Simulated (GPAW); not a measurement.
# Bands by layer and vacuum level of the (001) face of hcp Mg (5-atom slab)

Aim: the bands that angle-resolved photoemission would see on the (001) face of hcp Mg (5-atom slab), and the vacuum level.

From the literature, measured:
- Work function, clean Mg(0001) work function: 3.84 eV (clean Mg surface, quoted literature value; literature value quoted for comparison; surface orientation of the measured sample not stated explicitly). Quoted in “O adsorption and incipient oxidation of the Mg(0001) surface”, 2003, arxiv:cond-mat/0307038.
- Relaxation, expansion of first interlayer distance relative to bulk spacing: 1.7 % (clean Mg(0001), quoted literature value; literature value quoted for comparison; temperature not stated). Quoted in “O adsorption and incipient oxidation of the Mg(0001) surface”, 2003, arxiv:cond-mat/0307038.

Calculated with GPAW 26.7.0; DFT, PBEsol, PAW datasets of GPAW, plane waves, scalar-relativistic.

## (1) The structure

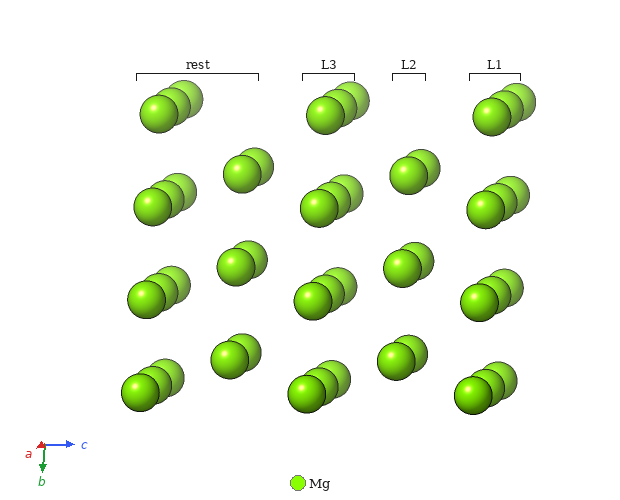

Start, viewed from the side, with the c axis across the page; magnesium green. 2×3×1 cells are drawn. Some periodic images of atoms are drawn too.

The cell holds 5 atoms: 5 Mg. Its edges and angles: a = 3.209 Å, b = 3.209 Å, c = 24.423 Å, α = 90.0°, β = 90.0°, γ = 60.0°. It derives from Mg. How the cell was made: stoichiometric; both faces alike; layers: 5. Regions: L1, 1 atom (1 Mg); L2, 1 atom (1 Mg); L3, 1 atom (1 Mg); rest, 2 atoms (2 Mg). Vacuum lies along c.

Structure file:

```cif
data_structure
_symmetry_space_group_name_H-M 'P 1'
_symmetry_Int_Tables_number 1
_cell_length_a 3.2090
_cell_length_b 3.2090
_cell_length_c 24.4228
_cell_angle_alpha 90.000
_cell_angle_beta 90.000
_cell_angle_gamma 60.000
_cell_volume 217.80
loop_
_atom_site_label
_atom_site_type_symbol
_atom_site_fract_x
_atom_site_fract_y
_atom_site_fract_z
_atom_site_occupancy
Mg1 Mg 0.00000 0.00000 0.71338 1
Mg2 Mg 0.66667 0.66667 0.60669 1
Mg3 Mg 0.00000 0.00000 0.50000 1
Mg4 Mg 0.66667 0.66667 0.39331 1
Mg5 Mg 0.00000 0.00000 0.28662 1
```

## (2) Relaxation

The cut or typed positions aren't at rest, and spectra shift with geometry, so the relaxation comes first. 1 atoms are held to stand for the bulk.

Contents of run.py:

```python
import json
import numpy as np
from ase import Atoms
from ase.parallel import paropen
from gpaw import GPAW, PW, FermiDirac, Mixer, MixerDif, setup_paths
from ase.constraints import FixAtoms
from ase.optimize import BFGS

setup_paths.insert(0, '.')
atoms = Atoms(['Mg', 'Mg', 'Mg', 'Mg', 'Mg'],
              cell=[[3.209, 0.0, 0.0], [1.6045, 2.779076, 0.0], [0.0, 0.0, 24.422832]],
              scaled_positions=[[0.0, 0.0, 0.713383], [0.666667, 0.666667, 0.606691], [0.0, 0.0, 0.5], [0.666667, 0.666667, 0.393309], [0.0, 0.0, 0.286617]],
              pbc=(True, True, True))
params = dict(mode=PW(420),
              xc='PBEsol',
              kpts={'size': (12, 12, 1), 'gamma': True},
              occupations=FermiDirac(0.05),
              nbands=-8,
              maxiter=200,
              txt='gs.txt',
              mixer=Mixer(0.05, 8, 80))
atoms.set_constraint(FixAtoms([2]))
atoms.calc = calc = GPAW(**params)
opt = BFGS(atoms, trajectory='relax.traj', logfile='relax.log')
done = opt.run(fmax=0.03, steps=45)
atoms.get_potential_energy()
ef = calc.get_fermi_level()
nk, ns = len(calc.get_ibz_k_points()), calc.get_number_of_spins()
out = dict(free=atoms.get_potential_energy(force_consistent=True), ef=ef, nel=calc.get_number_of_electrons(), cell=atoms.cell[:], frac=atoms.get_scaled_positions(wrap=False),
           eig=[[calc.get_eigenvalues(k, s) for k in range(nk)] for s in range(ns)], forces=atoms.get_forces(apply_constraint=False), done=bool(done))
out['v'] = calc.get_electrostatic_potential().mean(axis=(0, 1))
with paropen('out.json', 'w') as f:
    json.dump(out, f, default=lambda a: a.tolist())
```

Run with:

```sh
$ gpaw-setup -f PBEsol Mg > setup.log
$ OMP_NUM_THREADS=1 mpirun -n 2 gpaw python run.py > run.log
```

Numbers of over 12 decimals in the logs are rounded to 6 here.

The program printed:

```text
__  _  _
 | _ |_)|_||  |
 |__||  | ||/\| - 26.7.0

units:  Angstrom and eV
cores:  2
OpenMP: True

Versions:

Paths:
        _gpaw.cpython-312-x86_64-linux-gnu.so

Git-hashes:

OMP_NUM_THREADS: 1

Environment variables:
  GPAW_CPUPY:          False
  GPAW_DEBUG:          False
  GPAW_MPI_BACKEND:    cgpaw
  GPAW_MPI_OPTIONS:    None
  GPAW_NO_C_EXTENSION: False
  GPAW_NO_GPU_MPI:     False
  GPAW_TRACE:          False
  GPAW_USE_GPUS:       False

Input parameters:
  mode=PW(ecut=420.0),
  kpts=MonkhorstPack(size=(12, 12, 1), gamma=True),
  maxiter=200,
  mixer=Pulay(name='pulay', nmaxold=8, beta=0.05, weight=80, sigma=0.015, g_ss=None),
  nbands=-8,
  occupations=Occupations(name='fermi-dirac', width=0.05, fixmagmom=False),
  xc=XC(name='PBEsol')

Diagonalizing LCAO Hamiltonian
Converting LCAO to pw mode

       Mg

                 Mg

       Mg

                 Mg

       Mg

Atoms  # Å, Bohr magnetons
|   | symbol |        x |        y |         z |    initial magnetic moments |
|---|--------|----------|----------|-----------|-----------------------------|
| 0 |     Mg | 0.000000 | 0.000000 | 17.422833 | ( 0.0000,  0.0000,  0.0000) |
| 1 |     Mg | 3.209002 | 1.852718 | 14.817112 | ( 0.0000,  0.0000,  0.0000) |
| 2 |     Mg | 0.000000 | 0.000000 | 12.211416 | ( 0.0000,  0.0000,  0.0000) |
| 3 |     Mg | 3.209002 | 1.852718 |  9.605720 | ( 0.0000,  0.0000,  0.0000) |
| 4 |     Mg | 0.000000 | 0.000000 |  6.999999 | ( 0.0000,  0.0000,  0.0000) |

Unit cell  # Å
| periodic |        x |        y |         z |   lengths |    angles |
|----------|----------|----------|-----------|-----------|-----------|
|      yes | 3.209000 | 0.000000 |  0.000000 |  3.209000 | 90.000000 |
|      yes | 1.604500 | 2.779076 |  0.000000 |  3.209000 | 90.000000 |
|      yes | 0.000000 | 0.000000 | 24.422832 | 24.422832 | 60.000004 |

Number of symmetries: 2
Symmetry operations  # r_c * U_cc + t_c -> r_c
|   | kind |            matrix            |
|---|------|------------------------------|
| 0 |  E   |  1, 0, 0,  0, 1, 0,  0, 0, 1 |
| 1 |  σ   |  1, 0, 0,  0, 1, 0,  0, 0,-1 |

BZ-sampling:
  Number of BZ points: 144
  Number of IBZ points: 74

  Monkhorst-Pack size: [12, 12, 1]
  Monkhorst-Pack shift: [0.041667, 0.041667, 0.0]

K-points  # in reciprocal-cell coordinates
|     |                                coordinates |     weight |
|-----|--------------------------------------------|------------|
|   0 | ( -0.00000000,  -0.00000000,   0.00000000) | 0.00694444 |
|   1 | ( -0.00000000,   0.08333333,   0.00000000) | 0.01388889 |
|   2 | ( -0.00000000,   0.16666667,   0.00000000) | 0.01388889 |
|   3 | ( -0.00000000,   0.25000000,   0.00000000) | 0.01388889 |
|   4 | ( -0.00000000,   0.33333333,   0.00000000) | 0.01388889 |
|   5 | ( -0.00000000,   0.41666667,   0.00000000) | 0.01388889 |
|   6 | ( -0.00000000,   0.50000000,   0.00000000) | 0.00694444 |
|   7 | (  0.08333333,  -0.41666667,   0.00000000) | 0.01388889 |
|   8 | (  0.08333333,  -0.33333333,   0.00000000) | 0.01388889 |
|   9 | (  0.08333333,  -0.25000000,   0.00000000) | 0.01388889 |
| ... |                                            |            |
|  73 | (  0.50000000,   0.50000000,   0.00000000) | 0.00694444 |

Plane wave coefficients: 4317
Cutoff: 420.0 eV

Spin-components: 1 (collinear spins)
Bands:           33
Projectors:      25
Spin-degeneracy: 2
Datatype:        complex128

  Storage: CPU
  Wave functions: 168_673_824 bytes (84_336_912 per core)
  Projectors: 97_115_232 bytes (48_557_616 per core)

Parallelization:
  kpt:    2
  domain: 1
  band:   1

Density:
  Valence electrons: 50.0
  Components: 1
  Grid points: [ 16  16 120]
  Charge: 0.0  # |e|

Potential:
  Grid points: [ 16  16 120]

species:
  Mg:
    name:    Magnesium
    Z:       12.0
    valence: 10
    core:    2
    charge:  0.0  # [|e|]
    compensation charges:
      type: gauss
      rc: 0.33  # [Å]
      lmax: 2
    cutoffs:
      filter: 1.86  # [Å]
      core: 0.54  # [Å]
    projectors
    | kind |    occ | energy [eV] | rcut [Å] |
    |------|--------|-------------|----------|
    |   2s |  2.000 |     -79.588 |    1.090 |
    |   3s |  2.000 |      -4.679 |    1.090 |
    |   2p |  6.000 |     -46.550 |    1.085 |
    |   3p |  0.000 |      -1.306 |    1.085 |
    |    d |        |       0.000 |    1.037 |

    Using partial waves for Mg as LCAO basis

Reference energy: -27188.426657  # eV

eigensolver:
  PPCG
  Converge bands: occupied
  niter=2

density mixing:
  Pulay-Mixer
  Linear mixing parameters: 0.05
  Old densities: 8
  Fourier metric: weight=80, sigma=0.015

occupation numbers:
  Fermi-Dirac:
    width: 0.0500  # eV

poisson solver:
  ecut: 3360.0  # eV

xc functional:
  name: PBEsol with 2 nearest neighbor stencil

Initialization done in: 7.150 s

convergence criteria:
- Maximum [total energy] change in last 3 cyles: 0.0005 eV / valence electron
- Maximum integral of absolute [dens]ity change: 0.0001 electrons / valence electron
- Maximum integral of absolute [eigenst]ate change: 4e-08 eV^2 / valence electron
maximum number of iterations: 200

SCF iterations
|iter     |     time |      energy | eigst |  dens |
|---------|----------|-------------|-------|-------|
|iter:   1|          |   -8.388096 | -0.07 |       |
|iter:   2|          |   -8.342868 | -1.80 | -1.51 |
|iter:   3|          |   -8.328947 | -2.74 | -1.56 |
|iter:   4|          |   -8.299400 | -2.70 | -1.59 |
|iter:   5|          |   -8.294629 | -2.59 | -1.78 |
|iter:   6|          |   -8.292528c| -3.25 | -2.30 |
|iter:   7|          |   -8.290633c| -3.99 | -2.53 |
|iter:   8|          |   -8.290485c| -4.80 | -2.99 |
|iter:   9|          |   -8.290376c| -5.01 | -3.17 |
|iter:  10|          |   -8.290366c| -5.86 | -3.91 |
|iter:  11|          |   -8.290366c| -6.68 | -4.13c|
|iter:  12|          |   -8.290364c| -6.81 | -4.15c|
|iter:  13|          |   -8.290365c| -7.62c| -4.83c|

Converged in 13 steps
SCF loop duration: 82.896 s (6.377 s/step)
Energy contributions relative to reference atoms: (reference = -27188.426657)

Energy contributions:
  Kinetic:          -9.782664
  Coulomb:          14.913869
  Zero:             -0.197357
  External:          0.000000
  Xc:              -13.212202
  Entropy:          -0.024022
  Spinorbit:         0.000000
  ----------------------------
  Free energy:      -8.302376
  Extrapolated:     -8.290365

dipole moment: (-17.606334, -10.165023, 0.000000)  # |e|*Ang

Fermi level: 0.120
Eigenvalues  # (at kpt = [-0.000, -0.000, 0.000])
| band index |      eig [eV] | occ [0-2] |
|------------|---------------|-----------|
|          0 |       -75.910 |     2.000 |
|        ... |               |           |
|         18 |       -42.576 |     2.000 |
|         19 |       -42.576 |     2.000 |
|         20 |        -6.543 |     2.000 |
|         21 |        -6.024 |     2.000 |
|         22 |        -5.134 |     2.000 |
|         23 |        -3.925 |     2.000 |
|         24 |        -2.404 |     2.000 |
|         25 |        -0.977 |     2.000 |
|         26 |         0.929 |     0.000 |
|         27 |         2.539 |     0.000 |
|         28 |         3.442 |     0.000 |
|         29 |         4.572 |     0.000 |
|         30 |         4.683 |     0.000 |
|         31 |         6.868 |     0.000 |
|         32 |        11.583 |     0.000 |

No gap
No difference between direct/indirect transitions

Forces  # eV/Ang
|        x |        y |        z |
|----------|----------|----------|
|  0.00000 |  0.00000 |  0.01645 |  # Mg   0
| -0.00001 | -0.00001 | -0.06202 |  # Mg   1
|  0.00000 |  0.00000 |  0.00000 |  # Mg   2
| -0.00001 | -0.00001 |  0.06202 |  # Mg   3
|  0.00000 |  0.00000 | -0.01645 |  # Mg   4

Force computation time: 0.490  # s

       Mg

                 Mg

       Mg

                 Mg

       Mg

Atoms  # Å, Bohr magnetons
|   | symbol |        x |        y |         z |    initial magnetic moments |
|---|--------|----------|----------|-----------|-----------------------------|
| 0 |     Mg | 0.000000 | 0.000000 | 17.423068 | ( 0.0000,  0.0000,  0.0000) |
| 1 |     Mg | 3.209001 | 1.852718 | 14.816226 | ( 0.0000,  0.0000,  0.0000) |
| 2 |     Mg | 0.000000 | 0.000000 | 12.211416 | ( 0.0000,  0.0000,  0.0000) |
| 3 |     Mg | 3.209001 | 1.852718 |  9.606606 | ( 0.0000,  0.0000,  0.0000) |
| 4 |     Mg | 0.000000 | 0.000000 |  6.999764 | ( 0.0000,  0.0000,  0.0000) |

Unit cell  # Å
| periodic |        x |        y |         z |   lengths |    angles |
|----------|----------|----------|-----------|-----------|-----------|
|      yes | 3.209000 | 0.000000 |  0.000000 |  3.209000 | 90.000000 |
|      yes | 1.604500 | 2.779076 |  0.000000 |  3.209000 | 90.000000 |
|      yes | 0.000000 | 0.000000 | 24.422832 | 24.422832 | 60.000004 |

Initialization done in: 0.898 s

convergence criteria:
- Maximum [total energy] change in last 3 cyles: 0.0005 eV / valence electron
- Maximum integral of absolute [dens]ity change: 0.0001 electrons / valence electron
- Maximum integral of absolute [eigenst]ate change: 4e-08 eV^2 / valence electron
maximum number of iterations: 200

SCF iterations
|iter     |     time |      energy | eigst |  dens |
|---------|----------|-------------|-------|-------|
|iter:   1|          |   -8.290752c| -5.16 |       |
|iter:   2|          |   -8.290487c| -5.88 | -3.16 |
|iter:   3|          |   -8.290480c| -6.60 | -3.69 |
|iter:   4|          |   -8.290490c| -6.24 | -3.86 |
|iter:   5|          |   -8.290489c| -7.06 | -4.53c|
|iter:   6|          |   -8.290488c| -7.72c| -4.75c|

Converged in 6 steps
SCF loop duration: 35.273 s (5.879 s/step)
Energy contributions relative to reference atoms: (reference = -27188.426657)

Energy contributions:
  Kinetic:          -9.787387
  Coulomb:          14.917414
  Zero:             -0.197138
  External:          0.000000
  Xc:              -13.211373
  Entropy:          -0.024008
  Spinorbit:         0.000000
  ----------------------------
  Free energy:      -8.302492
  Extrapolated:     -8.290488

dipole moment: (-17.606302, -10.165005, -0.000022)  # |e|*Ang

Fermi level: 0.120
Eigenvalues  # (at kpt = [-0.000, -0.000, 0.000])
| band index |      eig [eV] | occ [0-2] |
|------------|---------------|-----------|
|          0 |       -75.910 |     2.000 |
|        ... |               |           |
|         18 |       -42.575 |     2.000 |
|         19 |       -42.575 |     2.000 |
|         20 |        -6.543 |     2.000 |
|         21 |        -6.024 |     2.000 |
|         22 |        -5.134 |     2.000 |
|         23 |        -3.926 |     2.000 |
|         24 |        -2.405 |     2.000 |
|         25 |        -0.977 |     2.000 |
|         26 |         0.929 |     0.000 |
|         27 |         2.538 |     0.000 |
|         28 |         3.442 |     0.000 |
|         29 |         4.572 |     0.000 |
|         30 |         4.683 |     0.000 |
|         31 |         6.868 |     0.000 |
|         32 |        11.557 |     0.000 |

No gap
No difference between direct/indirect transitions

Forces  # eV/Ang
|        x |        y |        z |
|----------|----------|----------|
|  0.00000 |  0.00000 |  0.01403 |  # Mg   0
| -0.00001 | -0.00000 | -0.05854 |  # Mg   1
|  0.00000 |  0.00000 |  0.00000 |  # Mg   2
| -0.00001 | -0.00000 |  0.05854 |  # Mg   3
|  0.00000 |  0.00000 | -0.01403 |  # Mg   4

Force computation time: 0.539  # s

       Mg

                 Mg

       Mg

                 Mg

       Mg

Atoms  # Å, Bohr magnetons
|   | symbol |        x |        y |         z |    initial magnetic moments |
|---|--------|----------|----------|-----------|-----------------------------|
| 0 |     Mg | 0.000000 | 0.000000 | 17.426326 | ( 0.0000,  0.0000,  0.0000) |
| 1 |     Mg | 3.209000 | 1.852717 | 14.802647 | ( 0.0000,  0.0000,  0.0000) |
| 2 |     Mg | 0.000000 | 0.000000 | 12.211416 | ( 0.0000,  0.0000,  0.0000) |
| 3 |     Mg | 3.209000 | 1.852717 |  9.620185 | ( 0.0000,  0.0000,  0.0000) |
| 4 |     Mg | 0.000000 | 0.000000 |  6.996506 | ( 0.0000,  0.0000,  0.0000) |

Unit cell  # Å
| periodic |        x |        y |         z |   lengths |    angles |
|----------|----------|----------|-----------|-----------|-----------|
|      yes | 3.209000 | 0.000000 |  0.000000 |  3.209000 | 90.000000 |
|      yes | 1.604500 | 2.779076 |  0.000000 |  3.209000 | 90.000000 |
|      yes | 0.000000 | 0.000000 | 24.422832 | 24.422832 | 60.000004 |

Initialization done in: 0.921 s

convergence criteria:
- Maximum [total energy] change in last 3 cyles: 0.0005 eV / valence electron
- Maximum integral of absolute [dens]ity change: 0.0001 electrons / valence electron
- Maximum integral of absolute [eigenst]ate change: 4e-08 eV^2 / valence electron
maximum number of iterations: 200

SCF iterations
|iter     |     time |      energy | eigst |  dens |
|---------|----------|-------------|-------|-------|
|iter:   1|          |   -8.360049 | -2.76 |       |
|iter:   2|          |   -8.296683 | -3.48 | -1.96 |
|iter:   3|          |   -8.293889 | -4.18 | -2.52 |
|iter:   4|          |   -8.292293c| -4.00 | -2.70 |
|iter:   5|          |   -8.292152c| -5.21 | -3.35 |
|iter:   6|          |   -8.291751c| -4.49 | -3.35 |
|iter:   7|          |   -8.291739c| -6.02 | -3.73 |
|iter:   8|          |   -8.291723c| -5.95 | -3.82 |
|iter:   9|          |   -8.291723c| -7.41c| -4.42c|

Converged in 9 steps
SCF loop duration: 52.344 s (5.816 s/step)
Energy contributions relative to reference atoms: (reference = -27188.426657)

Energy contributions:
  Kinetic:          -9.847264
  Coulomb:          14.962988
  Zero:             -0.197160
  External:          0.000000
  Xc:              -13.198371
  Entropy:          -0.023831
  Spinorbit:         0.000000
  ----------------------------
  Free energy:      -8.303638
  Extrapolated:     -8.291723

dipole moment: (-17.606278, -10.164992, -0.000588)  # |e|*Ang

Fermi level: 0.119
Eigenvalues  # (at kpt = [-0.000, -0.000, 0.000])
| band index |      eig [eV] | occ [0-2] |
|------------|---------------|-----------|
|          0 |       -75.916 |     2.000 |
|        ... |               |           |
|         18 |       -42.565 |     2.000 |
|         19 |       -42.565 |     2.000 |
|         20 |        -6.549 |     2.000 |
|         21 |        -6.011 |     2.000 |
|         22 |        -5.129 |     2.000 |
|         23 |        -3.937 |     2.000 |
|         24 |        -2.405 |     2.000 |
|         25 |        -0.979 |     2.000 |
|         26 |         0.930 |     0.000 |
|         27 |         2.531 |     0.000 |
|         28 |         3.442 |     0.000 |
|         29 |         4.570 |     0.000 |
|         30 |         4.682 |     0.000 |
|         31 |         6.866 |     0.000 |
|         32 |         6.918 |     0.000 |

No gap
No difference between direct/indirect transitions

Forces  # eV/Ang
|        x |        y |        z |
|----------|----------|----------|
| -0.00000 | -0.00000 | -0.00354 |  # Mg   0
| -0.00001 | -0.00000 | -0.01611 |  # Mg   1
| -0.00000 | -0.00000 |  0.00000 |  # Mg   2
| -0.00001 | -0.00000 |  0.01611 |  # Mg   3
| -0.00000 | -0.00000 |  0.00354 |  # Mg   4

Force computation time: 0.481  # s

timing:  # [seconds]
  Total:  181.365  # ━━━━━━━━━━━━━━━━━━━━━━━━━━━━━━━━━━━━━━━━━━━━━━━━━━━━━━━━
  Init:     6.650  # ━━
  SCF:    170.513  # ━━━━━━━━━━━━━━━━━━━━━━━━━━━━━━━━━━━━━━━━━━━━━━━━━━━━╸
  Forces:   1.511  # ╸
  Move:     1.818  # ╸

Max RSS: 320.141  # MiB
```

It took 3.1 min on 2 MPI ranks of Intel Xeon at 2.80GHz (Skylake/Cascade Lake), shared host; 6 min of CPU time.

Relaxation path:

| step | energy less that of the first step (eV) | largest force (eV/Å) |
| --- | --- | --- |
| 1 | 0.0000 | 0.0620 |
| 2 | -0.0001 | 0.0585 |
| 3 | -0.0014 | 0.0161 |

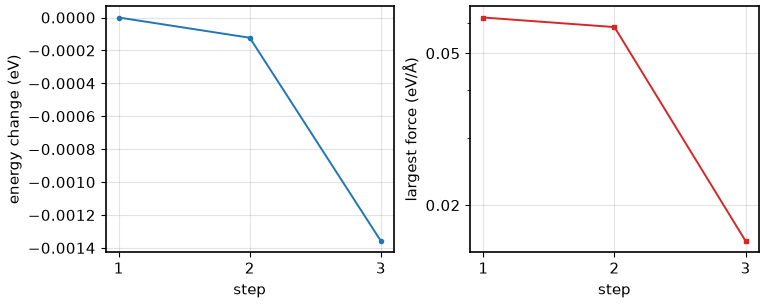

Energy and largest force along the relaxation.

The atoms that moved most (Å):

| atom | dx | dy | dz | length |
| --- | --- | --- | --- | --- |
| Mg4 | 0.000 | 0.000 | 0.014 | 0.014 |
| Mg2 | 0.000 | 0.000 | -0.014 | 0.014 |

The relaxed structure:

```
Mg
1.0
     3.20900    0.00000    0.00000
     1.60450    2.77908    0.00000
     0.00000    0.00000   24.42283
Mg
5
Cartesian
  0.0000 0.0000 17.4263
  3.2090 1.8527 14.8026
  0.0000 0.0000 12.2114
  3.2090 1.8527 9.6202
  0.0000 0.0000 6.9965
```

Numbers from this step:

```
free energy               : -8.304 eV
Fermi energy              : 0.1194 eV
work function, upper face : 3.812 eV
work function, lower face : 3.812 eV
```

The relaxation ends 0.3 meV an atom lower, with a reported largest force of 0.016 eV/Å.

(Continued in part 2 of 2.)

[Logs are printed without paths, hosts, clocks, repeated set-up lines and the standing remarks that a program may print on its own settings, such as how far it seeks lower states.]

[Hosts, paths, dates, database ids (printed as entryN), source tags and the programs' standing remarks are cut or masked in the printed files.]

[Maps of the electrostatic potential energy from the unnamed code leave out the sawtooth potential of an applied field or a dipole correction, so their vacuum need not be flat; work functions include it.]
